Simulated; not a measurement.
Single-point calculation of InTe

InTe (Fm-3m, 2 atoms in the cell), computed with DFT, PBEsol, all-electron LAPW, no spin polarisation.

The structure derives from an entry of the Crystallography Open Database. Figures and captions count atoms from 1; the log counts them from 0 in places.

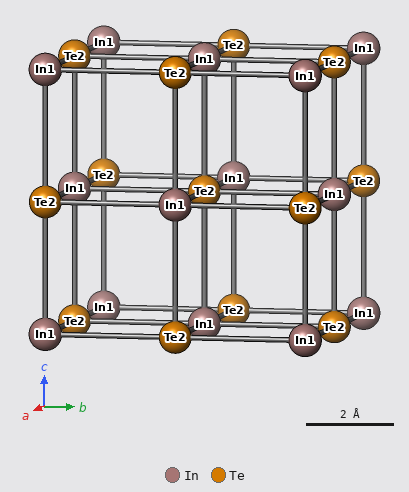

Fig. 1: The structure (ball-and-stick view of the cell 4 times as large as that of the calculation, set on its symmetry axes, seen slightly off an axis; atoms are numbered from 1 in the order of the input).

## Input file
```yaml
crystal:
  lattice:
    - [0.0, 3.07845956843, 3.07845956843]
    - [3.07845956843, 0.0, 3.07845956843]
    - [3.07845956843, 3.07845956843, 0.0]
  atoms:
    - { symbol: In, position: [0.0, 0.0, 0.0] }
    - { symbol: Te, position: [0.5, 0.5, 0.5] }
kpoints:
  mp_grid: { grid: [10, 10, 10] }
scf:
  occupations: { method: tetrahedron }
  n_extra_bands: 1
hamiltonian:
  xc: pbesol
  pseudopotentials: { kind: all_electron, lapw: { basis_error: 0.001 } }
output:
  forces: true
  stress: true
  eigenvalues: true
  eigenstates:
    nscf_kmesh: { grid: [16, 16, 16] }
    de_dk: true
    e_range: [-14, 14]
  optics:
    e_range: [0, 30]
    de: 0.2
    sigma: 0.1
    bands: { spectra_wanted_up_to: 30 }
    nscf_kmesh: { grid: [16, 16, 16] }
    drude_damping: 0.03
checkpoint:
  write: ck
  write_wavefunctions: false
```

Machine: 1 thread of Intel Xeon (Granite Rapids), 64 GiB of memory available, shared host.

Run as:
```bash
dft run input.yaml --threads 1 --pin off --max-ram 3072MiB --backend cpu --events-out ev --progress --plain --runs-dir out
```

## The program's output
```
Warning: output.forces, output.stress, relax.cell or npt_langevin: where a Kohn–Sham band that disperses or a degenerate level is filled in part under the method tetrahedron, the forces or the stress that this run publishes need not agree with its energy (scf.occupations.method in the input reference, under Limitations); prefer a smearing scheme for the forces or the stress
LAPW: plane waves up to 7.227 Å⁻¹, error target 1.0e-3 eV per atom; small_component_spin mean_spin; In in spheres of 1.558 Å, 21 of its electrons in bands, Dirac shells []; Te in spheres of 1.520 Å, 24 of its electrons in bands, Dirac shells [] (how accurate: hamiltonian.pseudopotentials.lapw.basis_error, Limitations)
scf.n_extra_bands = 1 over 23 filled bands (N_el = 45.0): the run solves 24 bands
Engine: dft, x86_64-unknown-linux-gnu
Pseudopotentials: kind: all_electron
Pseudopotential: In, LAPW, valence charge 21, lapw/all_electron/scalar/gaussian/In, Koelling and Harmon's equation, gaussian nucleus
Pseudopotential: Te, LAPW, valence charge 24, lapw/all_electron/scalar/gaussian/Te, Koelling and Harmon's equation, gaussian nucleus
Functional definition: PBEsol
  exchange = pbesol_x
  correlation = pbesol_c
davidson cushion auto → on  (no smearing: the cushion is to keep the highest requested band from converging to the state above it; pin scf.eigensolver.cushion to override)
Crystal: 2 atoms, lattice volume = 58.349 Å³
Basis set: ecut = 199.01291799337386 eV, 339 PW (Γ), exchange–correlation at level 2
Bands: 24, of which v1, the nominal top of the filled ones, is band 23 counted from 1 (22 counted from 0)
Symmetry: 48 space group operations
Space group: Fm-3m (ITA 225), of the structure as read, at distance tolerance 3.9e-5 Å
k-points: 47 of 1000
Non-local potential: In, projectors of the file, none
Non-local potential: Te, projectors of the file, none
Initial density: superposition of atomic densities (chi_scale 0.1, normalization cell, long waves kept (reshape's long-wave potential 0.00 eV rms))
Initial wavefunctions: plane waves of lowest kinetic energy (no species holds an atomic orbital)
Functional: x = pbesol(κ = 0.804, μ = 0.12345679012345678), c = pbesol(β = 0.046)
iter 1 solved again at ethr=3.24e-4 eV; its pass at ethr=1.00e-1 eV (dr2=1.46e-1 eV) is discarded
SCF iter   1: F=—  HF=-344780.147865 eV  |F-HF|=—  |Δ(HF+E_count)|=         —  Δρ=1.18e-2  dr2=1.46e-1  ethr=3.24e-4  ⟨swp⟩=2.9  Hψ=7344  notcnv=0
preconditioner: auto → Kerker (q_TF=auto, 2.613 Å⁻¹)  [metal: no gap  n_scr=14 (ndim 8)  ℏωp=21.2 eV  f_vac=0.024]
SCF iter   2: F=—  HF=-344780.095333 eV  |F-HF|=—  |Δ(HF+E_count)|=   5.25e-2  Δρ=7.38e-3  dr2=5.72e-2  ethr=3.24e-4  ⟨swp⟩=2.0  Hψ=3572  notcnv=0
SCF iter   3: F=—  HF=-344780.087608 eV  |F-HF|=—  |Δ(HF+E_count)|=   7.73e-3  Δρ=4.13e-3  dr2=2.05e-2  ethr=1.27e-4  ⟨swp⟩=2.0  Hψ=3572  notcnv=0
SCF iter   4: F=—  HF=-344780.085254 eV  |F-HF|=—  |Δ(HF+E_count)|=   2.35e-3  Δρ=1.62e-3  dr2=3.38e-3  ethr=4.55e-5  ⟨swp⟩=2.0  Hψ=3572  notcnv=0
iter 5 solved again at ethr=3.72e-7 eV; its pass at ethr=7.52e-6 eV (dr2=1.68e-4 eV) is discarded
SCF iter   5: F=—  HF=-344780.085526 eV  |F-HF|=—  |Δ(HF+E_count)|=   2.72e-4  Δρ=4.21e-4  dr2=1.68e-4  ethr=3.72e-7  ⟨swp⟩=2.1  Hψ=6078  notcnv=0
SCF iter   6: F=—  HF=-344780.085518 eV  |F-HF|=—  |Δ(HF+E_count)|=   7.50e-6  Δρ=2.34e-4  dr2=2.92e-5  ethr=3.72e-7  ⟨swp⟩=2.5  Hψ=3595  notcnv=0
SCF iter   7: F=—  HF=-344780.085524 eV  |F-HF|=—  |Δ(HF+E_count)|=   5.66e-6  Δρ=7.22e-5  dr2=3.35e-6  ethr=6.49e-8  ⟨swp⟩=3.0  Hψ=3730  notcnv=0
SCF iter   8: F=—  HF=-344780.085530 eV  |F-HF|=—  |Δ(HF+E_count)|=   5.73e-6  Δρ=1.45e-5  dr2=1.70e-7  ethr=7.45e-9  ⟨swp⟩=3.0  Hψ=3782  notcnv=0
SCF iter   9: F=—  HF=-344780.085529 eV  |F-HF|=—  |Δ(HF+E_count)|=   6.24e-7  Δρ=5.24e-6  dr2=2.75e-8  ethr=3.77e-10  ⟨swp⟩=2.7  Hψ=3604  notcnv=0
SCF iter  10: F=—  HF=-344780.085529 eV  |F-HF|=—  |Δ(HF+E_count)|=   3.17e-8  Δρ=1.82e-6  dr2=3.80e-9  ethr=6.10e-11  ⟨swp⟩=2.0  Hψ=3572  notcnv=0
SCF iter  11: F=—  HF=-344780.085529 eV  |F-HF|=—  |Δ(HF+E_count)|=   7.04e-8  Δρ=5.53e-7  dr2=2.49e-10  ethr=8.45e-12  ⟨swp⟩=2.3  Hψ=3586  notcnv=0
SCF iter  12: F=—  HF=-344780.085529 eV  |F-HF|=—  |Δ(HF+E_count)|=   1.14e-8  Δρ=1.98e-7  dr2=3.01e-11  ethr=2.48e-12 (applied; sched 1.00e-12)  ⟨swp⟩=2.0  Hψ=3572  notcnv=0
SCF iter  13: F=-344780.085529 eV  HF=-344780.085529 eV  |F-HF|=5.82e-11  |Δ(HF+E_count)|=   1.04e-8  Δρ=5.86e-8  dr2=2.39e-12  ethr=2.48e-12 (applied; sched 1.00e-12)  ⟨swp⟩=2.0  Hψ=3572  notcnv=0
SCF 1 converged in 13 iterations: F = -344780.085529 eV  dr2 = 2.39e-12
```

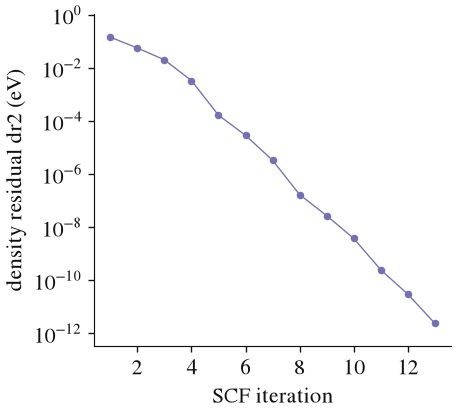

Fig. 2: Convergence of the self-consistent field: density residual dr2 against the SCF iteration. The residual falls at every step.

```
NSCF: frozen V_eff on 145 k-points
the basis was enlarged: its passes take 11.8 MiB over the memory plan, 1 of 1 planned eigensolver slots
NSCF: frozen V_eff on 145 k-points
SCF converged after 13 iterations
Stability not checked: this state was not tested for a lower state beside it, because cold or Methfessel-Paxton smearing, or corrected tetrahedra, fill the levels in a way that the test cannot read (fill_not_monotonic; see scf.lower_state_search)
Free energy (F): -344780.085529 eV
Harris-Foulkes:  -344780.085529 eV  (|F-HF|=5.82e-11)
Internal energy: -344780.085529 eV  (E = F + TS)
E sigma→0 (E₀):  -344780.085529 eV
Fermi energy:    12.393859 eV
--- Per-component energies (eV) ---
  E_band       = -1654.644462
  E_kinetic    = 363055.378286
  E_xc         = -8991.627813
  E_electrostatic = -698843.836002  (all electrons and nuclei)
  E_smearing   = -0.000000  (= −TS)
  E_closure    = 0.000000  (closes the sum)
  E_atoms      = -344773.028487  (free atoms, spherical and without spin; not in F)
  Σ components = -344780.085529   (vs F -344780.085529, Δ=0.00e0)
  Basis errors (estimates in eV, not in F): energy 3.3e-4 per atom: plane waves 3.2e-4 (1.7e-4 summed), levels above the bands 0.0e0, relativity 9.6e-9, radial functions 1.4e-5, core shells 4.6e-9; eigenvalues (radial functions only) 1.7e-6; not estimated: angular momenta, meshes, grids; target (lapw.basis_error) 1.0e-3; muffin-tin radii In 1.558 Å, Te 1.520 Å
--- Forces (eV/Å), atoms counted from 1 ---
  atom   1  In     0.00000000    -0.00000000     0.00000000
  atom   2  Te    -0.00000000     0.00000000     0.00000000
  max |Σ_I F_I| component: 1.99e-29 eV/Å
--- Stress (GPa, compression-positive) ---
        0.107795       0.000000      -0.000000
        0.000000       0.107795      -0.000000
       -0.000000      -0.000000       0.107795
  P = ⅓ Tr σ = 0.1078 GPa (1.078 kbar)
--- Band table (eV; the first three rows and the last of 47) ---
  k-point 0: bands = ["-147.0063", "-103.0102", "-97.1098", "-97.1098", "-97.1098", "-61.5347", "-61.5347", "-61.5347", "-24.5547", "-24.5547", "-24.5508", "-24.5508", "-24.5508", "-2.2222", "-2.2222", "-2.1982", "-2.1982", "-2.1982", "-0.2405", "10.1528", "10.7913", "10.7913", "10.7913", "17.7079"]
  k-point 1: bands = ["-147.0063", "-103.0102", "-97.1098", "-97.1098", "-97.1098", "-61.5347", "-61.5347", "-61.5347", "-24.5547", "-24.5547", "-24.5507", "-24.5507", "-24.5507", "-2.2250", "-2.2250", "-2.1982", "-2.1960", "-2.1960", "-0.1569", "9.0857", "10.8040", "10.8040", "11.7398", "16.9008"]
  k-point 2: bands = ["-147.0063", "-103.0102", "-97.1098", "-97.1098", "-97.1098", "-61.5347", "-61.5347", "-61.5347", "-24.5546", "-24.5546", "-24.5506", "-24.5505", "-24.5505", "-2.2332", "-2.2332", "-2.1986", "-2.1894", "-2.1894", "0.0819", "7.7744", "10.8467", "10.8467", "12.6618", "15.9554"]
  k-point 46: bands = ["-147.0063", "-103.0102", "-97.1098", "-97.1098", "-97.1098", "-61.5348", "-61.5348", "-61.5348", "-24.5549", "-24.5541", "-24.5505", "-24.5498", "-24.5490", "-2.3755", "-2.2283", "-2.1975", "-2.1782", "-2.1547", "1.5558", "6.9654", "7.6700", "8.2592", "12.2518", "15.5320"]
--- Fermi surface from the table of eigenstates, both spin states counted (twice the sheets' area in a run without spin) ---
  How far the three rows differ hints at the mesh's error and does not bound it.
  reading                E - E_F (eV)   area (Å⁻²)  resistivity times mean free path along x, y, z (Ω·m²), under one mean free path over the surface
  by tetrahedra                0.0276       26.591  1.1497e-15  1.1497e-15  1.1497e-15
  by the states' slopes        0.0268       24.626  1.2415e-15  1.2415e-15  1.2415e-15
  on every second point       -0.0184       29.516  1.0358e-15  1.0358e-15  1.0358e-15
```

## Key numbers

- outcome: converged
- space group (tolerance 0.01 Å): Fm-3m (225)
- electrons in bands (core shells apart): 45
- free energy: −344780.0855 eV
- Fermi energy: 12.394 eV
- pressure: 0.11 GPa
- largest force (length of the vector): under 0.001 eV/Å
- wall time: 81 s
- peak memory: 0.53 GiB

## Remarks

Settings chosen away from the usual ones: kpoints.mp_grid.grid = [10, 10, 10], scf.occupations.width = null, scf.occupations.method = "tetrahedron", scf.n_extra_bands = 1. These settings are looser than, or depart from, a standard set-up, so the numbers are not reference values for this system. The program warns: the optical spectrum is taken on partly filled bands; forces and stress from tetrahedron occupations may miss the slope of the energy.
